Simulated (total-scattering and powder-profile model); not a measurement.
# BaTi₂Bi₂O: the same powder, randomly packed and textured

BaTi₂Bi₂O in the tetragonal space group P4/mmm; a = 4.115 Å and c = 8.707 Å (computed by DFT). The lines were simulated for Cu Kα₁ radiation, once for crystallites that point in all directions alike and once for a sample with a preferred orientation. Lines that stand closer than their width are drawn as one, and each pattern is scaled to its own strongest.

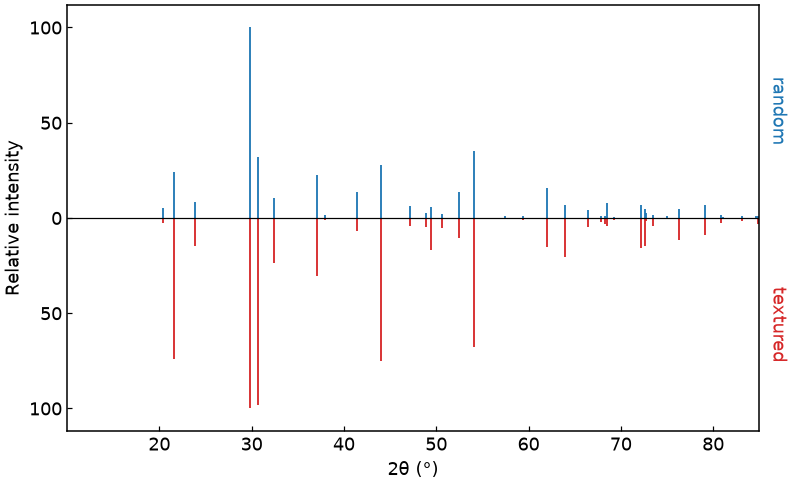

(110) at 30.7° changes most, from 32 % to 98 % of the strongest peak. The texture follows the March–Dollase function with parameter 1.5, over 1: crystallites lie mostly with (001) planes standing on the sample's surface, as needles do, and reflections of planes near to (001) lose. All lines stay in place. Only the intensities mislead, for instance when they are used to find atomic positions or phase fractions. The structure is taken as given: this run doesn't tell whether it is the form that the compound takes at room conditions.
